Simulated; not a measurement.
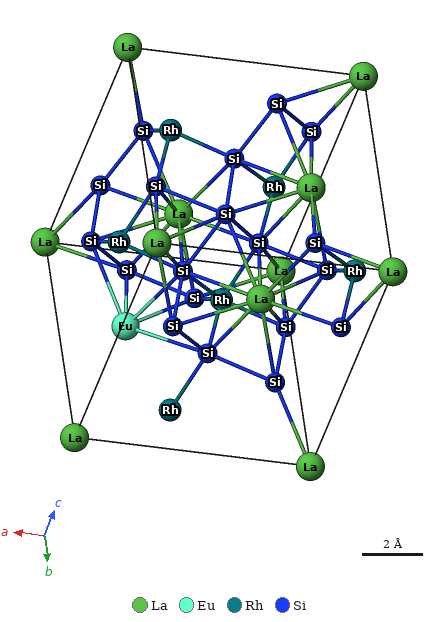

Fig. 1: The structure (ball-and-stick view of the cell of the calculation, seen at an oblique angle). An atom can appear more than once, as a periodic image.

## Run report: La$_{4}$EuRh$_{5}$Si$_{15}$, single-point calculation (part 1 of 2)

- system: La$_{4}$EuRh$_{5}$Si$_{15}$ (25 atoms in the cell)
- method: DFT PBEsol, scalar-relativistic, plane waves, PAW, spin-polarised

The structure derives from a Materials Project entry. It belongs to a series of runs on one base structure; here: search for the state of the open shells. Figures and captions count atoms from 1; the log counts them from 0 in places.

**Input**
```yaml
crystal:
  lattice:
    - [-2.1122021524, 6.3366064573, -4.8972629361]
    - [-6.3366064573, -2.1122021524, 4.8972629361]
    - [6.3366064573, 2.1122021524, 4.8972629361]
  atoms:
    - { symbol: La, position: [0.0018064492, 0.0030885473, 0.0013174099] }
    - { symbol: Eu, position: [0.8048565456, 0.6016053902, 0.199332553], spin: 6.0 }
    - { symbol: La, position: [0.3964090412, 0.8009732143, 0.5992772002] }
    - { symbol: La, position: [0.5991005012, 0.1967617483, 0.4005011191] }
    - { symbol: La, position: [0.2028436892, 0.4019691588, 0.800108207] }
    - { symbol: Rh, position: [-0.0009704119, 0.6547558436, 0.6566475427] }
    - { symbol: Rh, position: [0.7975235603, 0.2479130583, 0.8520723646] }
    - { symbol: Rh, position: [0.3963793838, 0.4542844528, 0.2479640472] }
    - { symbol: Rh, position: [0.5971488088, 0.8559506738, 0.0552598153] }
    - { symbol: Rh, position: [0.1952276054, 0.0527946547, 0.4531579543] }
    - { symbol: Si, position: [0.203038475, 0.8163919573, 0.2156838812] }
    - { symbol: Si, position: [0.0053069028, 0.4175574634, 0.4206808599] }
    - { symbol: Si, position: [0.5964982061, 0.611221219, 0.8147410905] }
    - { symbol: Si, position: [0.8000183607, 0.0130546927, 0.6125648727] }
    - { symbol: Si, position: [0.3990256639, 0.2136898726, 0.0140422506] }
    - { symbol: Si, position: [0.9031358608, 0.0628521839, 0.36722281] }
    - { symbol: Si, position: [0.6961204165, 0.6635657917, 0.5619200976] }
    - { symbol: Si, position: [0.2985465769, 0.8599375209, 0.961345064] }
    - { symbol: Si, position: [0.4970336181, 0.2579435242, 0.7608903752] }
    - { symbol: Si, position: [0.0961341536, 0.465743993, 0.163587577] }
    - { symbol: Si, position: [0.3020397486, 0.364057817, 0.4613934429] }
    - { symbol: Si, position: [0.0991521182, 0.9651347611, 0.6636849476] }
    - { symbol: Si, position: [0.6959185956, 0.1606272687, 0.061131094] }
    - { symbol: Si, position: [0.9058936238, 0.5680373228, 0.8689024391] }
    - { symbol: Si, position: [0.5001018243, 0.7616206878, 0.2662992389] }
basis:
  ecutwfc: 420
kpoints:
  mp_grid: { grid: [1, 1, 1], shift: [0.0, 0.0, 0.0] }
hamiltonian:
  xc: pbesol
scf:
  occupations: { method: gaussian, width: 0.05 }
output:
  forces: true
  stress: true
  eigenvalues: true
  populations: true
  hubbard: { sites: [{ species: Eu, l: f }] }
magnetization:
  spin_polarized: true
```

Hardware: 8 threads of Intel Xeon (Sapphire Rapids), 64 GiB of memory available, shared host.

Launch command:
```bash
dft run input.yaml --threads 8 --pin off --max-ram 14336MiB --backend cpu --events-out ev --progress --plain --runs-dir out
```

**What the program printed**
```
Warning: where an SCF of this run starts from atoms to list the orders of its open shells, Eu (site 1, from 0) starts with 6.32 μB on its 4f shell, in the place of the 6.00 μB that the deck gives it: an open f shell starts with all that it can hold by Hund's first rule. To start from spheres of the given moment, type scf.initial_density.shell_occupations: []
La: projections on atomic orbitals take those of the free atom [Kr 4d10] 4f0 5s2 5p6 5d1 6s2, of charge +0.00 (hamiltonian.pseudopotentials.projection_atoms); the dataset's partial waves leave at most 1.9e-5 of an orbital's norm unspanned inside its sphere
Eu: projections on atomic orbitals take those of the free atom [Kr 4d10] 4f7 5s2 5p6 5d0 6s2, of charge +0.00 (hamiltonian.pseudopotentials.projection_atoms); the dataset's partial waves leave at most 1.0e-3 of an orbital's norm unspanned inside its sphere
Engine: dft, x86_64-unknown-linux-gnu
Pseudopotentials: kind: paw
Pseudopotential: La, paw, valence charge 11, recommended cutoff 420 eV (normal), La.paw
Pseudopotential: Eu, paw, valence charge 17, recommended cutoff 420 eV (normal), Eu.paw
Pseudopotential: Rh, paw, valence charge 17, recommended cutoff 420 eV (normal), Rh.paw
Pseudopotential: Si, paw, valence charge 4, recommended cutoff 420 eV (normal), Si.paw
Functional definition: PBEsol
  exchange = pbesol_x
  correlation = pbesol_c
Crystal: 25 atoms, lattice volume = 436.973 Å³
Basis set: ecut = 420 eV, 8521 PW (Γ), exchange–correlation on 120×120×120 points (8 copies of the dense FFT grid, shifted against one another)
Bands: 131, of which v1, the nominal top of the filled ones, is band 103 counted from 1 (102 counted from 0)
Symmetry: 1 space group operations
Space group: P1 (ITA 1), of the structure as read, at distance tolerance 7.6e-5 Å
Magnetic group: BNS 1.1 (UNI 1), of the structure as read, at distance tolerance 7.6e-5 Å
k-points: 1
Non-local potential: La, projectors of the file, l = 0: 3, l = 1: 2, l = 2: 2, l = 3: 3
Non-local potential: Eu, projectors of the file, l = 0: 3, l = 1: 2, l = 2: 2, l = 3: 3
Non-local potential: Rh, projectors of the file, l = 0: 3, l = 1: 2, l = 2: 2, l = 3: 1
Non-local potential: Si, projectors of the file, l = 0: 2, l = 1: 2, l = 2: 2
PAW form: soft (Blöchl's): semilocal exchange-correlation on the pseudo side does not see the compensation charge
PAW frozen core: La, regenerated for the run's functional, and the local potential with it (the file was generated under x = pbe(κ = 0.804, μ = 0.2195149727645171), c = pbe(β = 0.06672455060314922))
PAW frozen core: Eu, regenerated for the run's functional, and the local potential with it (the file was generated under x = pbe(κ = 0.804, μ = 0.2195149727645171), c = pbe(β = 0.06672455060314922))
PAW frozen core: Rh, regenerated for the run's functional, and the local potential with it (the file was generated under x = pbe(κ = 0.804, μ = 0.2195149727645171), c = pbe(β = 0.06672455060314922))
PAW frozen core: Si, regenerated for the run's functional, and the local potential with it (the file was generated under x = pbe(κ = 0.804, μ = 0.2195149727645171), c = pbe(β = 0.06672455060314922))
PAW one-centre angular grid: La, 590 points (default); XC on 64 Gauss nodes
PAW one-centre angular grid: Eu, 590 points (default); XC on 64 Gauss nodes
PAW one-centre angular grid: Rh, 590 points (default); XC on 64 Gauss nodes
PAW one-centre angular grid: Si, 110 points (default); XC on 64 Gauss nodes
Initial density: superposition of atomic densities (chi_scale 0.1, normalization cell, long waves kept (reshape's long-wave potential 0.01 eV rms))
Starting moments: Σ|m| = 6 μB on 1 of 25 sites
Initial wavefunctions: pseudopotential atomic-orbital guess
Functional: x = pbesol(κ = 0.804, μ = 0.12345679012345678), c = pbesol(β = 0.046)
SCF iter   1: F=—  HF=-74387.171819 eV  |F-HF|=—  |Δ(HF+E_count)|=         —  Δρ=1.15e-1 (↑1.15e-1 ↓1.15e-1)  dr2=4.86e2  dr2_m=1.83e-1  M=5.574 μB ∫|m|=7.328 μB  β_m=0.30  ethr=3.10e-3  ⟨swp⟩=6.5  Hψ=1006  notcnv=0
Mixer restart at iter 1: flushing history
preconditioner: auto → Kerker (q_TF=auto, 2.407 Å⁻¹)  [metal: Δε(μ)=0.012 eV  Ē_g=7.033 eV  σ=0.050 eV  W_gap=0.13  n_scr=86 (ndim 8)  ℏωp=22.2 eV  f_vac=0.000  D(μ)=43.66/eV (n_scr^D=570)]
spin=Collinear: Kerker preconditioning applied to the charge; magnetization (m = ρ↑ − ρ↓) channel mixes plain (no charge-response kernel on spin).
SCF iter   2: F=—  HF=-74350.049987 eV  |F-HF|=—  |Δ(HF+E_count)|=    3.71e1  Δρ=2.11e-2 (↑2.06e-2 ↓2.11e-2)  dr2=8.33e0  dr2_m=1.00e-1  M=5.833 μB ∫|m|=7.200 μB  β_m=0.29  ethr=3.10e-3  ⟨swp⟩=7.0  Hψ=707  notcnv=0  defer=33
SCF iter   3: F=—  HF=-74349.553136 eV  |F-HF|=—  |Δ(HF+E_count)|=   4.97e-1  Δρ=1.57e-2 (↑1.55e-2 ↓1.57e-2)  dr2=4.99e0  dr2_m=6.26e-2  M=5.853 μB ∫|m|=7.242 μB  β_m=0.64  ethr=3.10e-3  ⟨swp⟩=4.5  Hψ=327  notcnv=0  defer=33
SCF iter   4: F=—  HF=-74348.791869 eV  |F-HF|=—  |Δ(HF+E_count)|=   7.61e-1  Δρ=5.52e-3 (↑5.52e-3 ↓5.33e-3)  dr2=9.06e-1  dr2_m=7.91e-3  M=5.997 μB ∫|m|=7.459 μB  β_m=0.74  ethr=2.42e-3  ⟨swp⟩=7.0  Hψ=519  notcnv=0  defer=33
SCF iter   5: F=—  HF=-74348.779233 eV  |F-HF|=—  |Δ(HF+E_count)|=   1.26e-2  Δρ=3.37e-3 (↑3.37e-3 ↓3.24e-3)  dr2=3.38e-1  dr2_m=1.34e-3  M=6.000 μB ∫|m|=7.528 μB  β_m=0.76  ethr=4.40e-4  ⟨swp⟩=3.0  Hψ=390  notcnv=0  defer=43
SCF iter   6: F=—  HF=-74348.768842 eV  |F-HF|=—  |Δ(HF+E_count)|=   1.04e-2  Δρ=1.73e-3 (↑1.73e-3 ↓1.04e-3)  dr2=4.72e-2  dr2_m=1.48e-3  M=6.001 μB ∫|m|=7.602 μB  β_m=0.86  ethr=1.64e-4  ⟨swp⟩=2.5  Hψ=360  notcnv=0  defer=43
SCF iter   7: F=—  HF=-74348.782672 eV  |F-HF|=—  |Δ(HF+E_count)|=   1.38e-2  Δρ=5.06e-4 (↑5.06e-4 ↓2.73e-4)  dr2=4.71e-3  dr2_m=1.98e-4  M=6.000 μB ∫|m|=7.664 μB  β_m=0.93  ethr=2.29e-5  ⟨swp⟩=3.5  Hψ=472  notcnv=0  defer=43
SCF iter   8: F=—  HF=-74348.782781 eV  |F-HF|=—  |Δ(HF+E_count)|=   1.10e-4  Δρ=1.74e-4 (↑1.74e-4 ↓1.59e-4)  dr2=8.47e-4  dr2_m=3.04e-6  M=6.000 μB ∫|m|=7.685 μB  β_m=0.93  ethr=2.29e-6  ⟨swp⟩=3.0  Hψ=451  notcnv=0  defer=43
SCF iter   9: F=—  HF=-74348.782665 eV  |F-HF|=—  |Δ(HF+E_count)|=   1.16e-4  Δρ=3.04e-4 (↑3.04e-4 ↓1.07e-4)  dr2=6.17e-4  dr2_m=7.17e-5  M=6.000 μB ∫|m|=7.680 μB  β_m=0.71  ethr=4.11e-7  ⟨swp⟩=2.5  Hψ=447  notcnv=0  defer=43
SCF iter  10: F=—  HF=-74348.782740 eV  |F-HF|=—  |Δ(HF+E_count)|=   7.47e-5  Δρ=3.85e-5 (↑3.72e-5 ↓3.85e-5)  dr2=4.03e-5  dr2_m=1.75e-7  M=6.000 μB ∫|m|=7.677 μB  β_m=0.80  ethr=2.99e-7  ⟨swp⟩=2.5  Hψ=434  notcnv=0  defer=43
SCF iter  11: F=—  HF=-74348.781961 eV  |F-HF|=—  |Δ(HF+E_count)|=   7.79e-4  Δρ=2.24e-5 (↑2.24e-5 ↓1.73e-5)  dr2=8.04e-6  dr2_m=1.85e-7  M=6.000 μB ∫|m|=7.677 μB  β_m=0.76  ethr=1.95e-8  ⟨swp⟩=2.0  Hψ=444  notcnv=0  defer=43
SCF iter  12: F=—  HF=-74348.781961 eV  |F-HF|=—  |Δ(HF+E_count)|=   3.15e-7  Δρ=9.34e-6 (↑9.34e-6 ↓5.13e-6)  dr2=1.10e-6  dr2_m=5.87e-8  M=6.000 μB ∫|m|=7.677 μB  β_m=0.75  ethr=3.90e-9  ⟨swp⟩=2.5  Hψ=439  notcnv=0  defer=43
SCF iter  13: F=—  HF=-74348.781962 eV  |F-HF|=—  |Δ(HF+E_count)|=   2.78e-7  Δρ=3.50e-6 (↑3.50e-6 ↓3.37e-6)  dr2=3.11e-7  dr2_m=8.06e-10  M=6.000 μB ∫|m|=7.677 μB  β_m=0.69  ethr=5.34e-10  ⟨swp⟩=2.5  Hψ=453  notcnv=0  defer=43
SCF iter  14: F=—  HF=-74348.781962 eV  |F-HF|=—  |Δ(HF+E_count)|=   4.97e-8  Δρ=2.31e-6 (↑2.31e-6 ↓1.14e-6)  dr2=5.94e-8  dr2_m=3.76e-9  M=6.000 μB ∫|m|=7.677 μB  β_m=0.72  ethr=1.51e-10  ⟨swp⟩=2.0  Hψ=438  notcnv=0  defer=43
SCF iter  15: F=—  HF=-74348.781962 eV  |F-HF|=—  |Δ(HF+E_count)|=   2.72e-8  Δρ=1.09e-6 (↑1.09e-6 ↓5.87e-7)  dr2=1.62e-8  dr2_m=7.98e-10  M=6.000 μB ∫|m|=7.677 μB  β_m=0.71  ethr=2.89e-11  ⟨swp⟩=2.5  Hψ=454  notcnv=0  defer=43
SCF iter  16: F=-74348.781962 eV  HF=-74348.781962 eV  |F-HF|=3.84e-8  |Δ(HF+E_count)|=   8.91e-9  Δρ=2.57e-6 (↑2.57e-6 ↓1.80e-7)  dr2=3.78e-8  dr2_m=6.48e-9  M=6.000 μB ∫|m|=7.677 μB  ethr=7.86e-12  ⟨swp⟩=19.0  Hψ=2065  notcnv=0
SCF 1 converged in 16 iterations: F = -74348.781962 eV  dr2 = 3.78e-8
  greatest PAW one-centre occupation: 1.000 electrons in one spin orbital (limit 2), on the Rh atom at site 9 (counted from 0), in its partial waves of l = 0
```

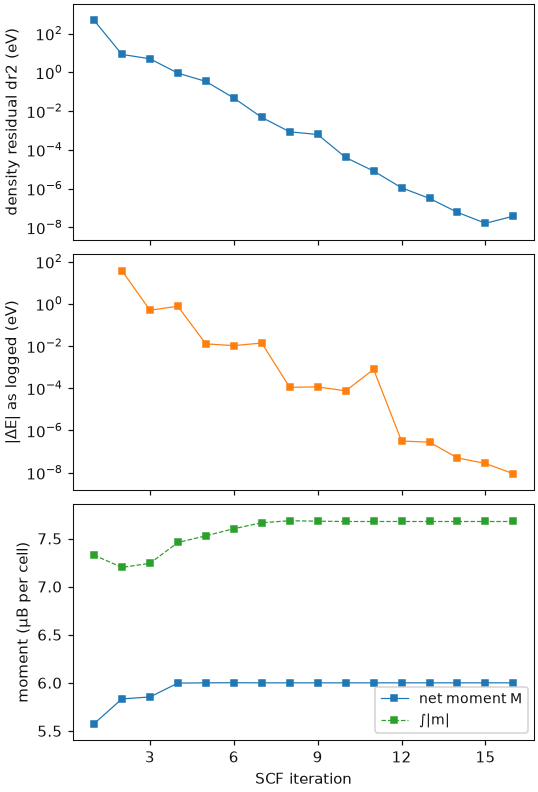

Fig. 2: Convergence of the self-consistent field: density residual dr2, size of the energy change and magnetic moment against the SCF iteration. The residual comes down, with one marked jump up, by a factor of about 2.5, at step 16. The net moment goes from 5.6 to 6.0 μB per cell.

```
SCF converged after 16 iterations
Magnetization: 6.0004 μB (106.0002 up, 99.9998 down)
Absolute magnetization: 7.6793 μB (∫|ρ↑−ρ↓|, with the PAW one-centre terms)
Spin contamination: 0.8831 ħ² per cell (⟨S²⟩ above its minimum at these occupations)
Per-site moments (μB) at R_I (Å): [(-0.029195747351321695, 1.2721743201570248), (6.607554664873942, 1.2627501692126741), (-0.028235882088394212, 1.2644553660688018), (-0.028545480396460238, 1.2640584015676457), (-0.03005239042758081, 1.257591918844348), (0.0010063207175976217, 0.9678800207727569), (0.0016358100588173795, 0.9634258936427145), (0.001799661633661038, 0.9574664141398617), (0.0013115661106319599, 0.9629811482795047), (0.002497685926293155, 0.9531013870564968), (-0.031055491066429033, 0.9733097280883968), (-0.03526366671568016, 0.9686919558784307), (-0.0369220328234146, 0.9790161071077893), (-0.03362572467266784, 0.9634258936427145), (-0.03275040507064605, 0.9641291699689225), (-0.0071038915520467245, 0.9531013870564968), (-0.008464736773464925, 0.9844094656187521), (-0.007165896097750341, 0.9629811482795047), (-0.008883656458216389, 0.9763061247188876), (-0.008547521519091866, 0.9802024083321136), (-0.006994316410362189, 0.9801350970616812), (-0.005782177976569465, 0.969886932367516), (-0.006766606096236868, 0.9668895498869908), (-0.006596200615759396, 0.9692994048719008), (-0.006896990008428005, 0.9574664141398617)]
Free energy (F): -74348.781962 eV
Harris-Foulkes:  -74348.781962 eV  (|F-HF|=3.84e-8)
Internal energy: -74348.753898 eV  (E = F + TS)
E sigma→0 (E₀):  -74348.767930 eV
Entropy (-TS):   -0.028063 eV (-1.123 meV/atom)
Fermi energy:    13.476315 eV
--- Per-component energies (eV) ---
  E_band       = -805.056572
  E_kinetic    = 4641.725855
  E_local      = -16838.688445  (includes V_loc(G=0)·N_el)
  E_nonlocal   = 3008.695253
  E_hartree    = 6588.563488
  E_xc         = -2683.978083
  E_vxc        = -2925.027220  (∫ρ·V_xc dr)
  E_paw        = -52696.622062  (= ΣΔE_a)
  E_vpaw       = -1868.902956  (= ΣTr[D̂ρ^β])
  E_aug_tail   = 0.004417  (compensation charges beyond the density's cutoff)
  E_ewald      = -16371.573599
  E_core_change = 3.119277  (= ΣΔE_core)
  E_smearing   = -0.028063  (= −TS)
  E_closure    = -0.000000  (closes the sum)
  Σ components = -74348.781962   (vs F -74348.781962, Δ=0.00e0)
```

Cost: the PBEsol single point behind this (25 atoms in its input) needed 4.7 s of wall time on 8 threads of Intel Xeon Platinum 8488C (Sapphire Rapids). The machine was shared with other jobs. The program was a development build.
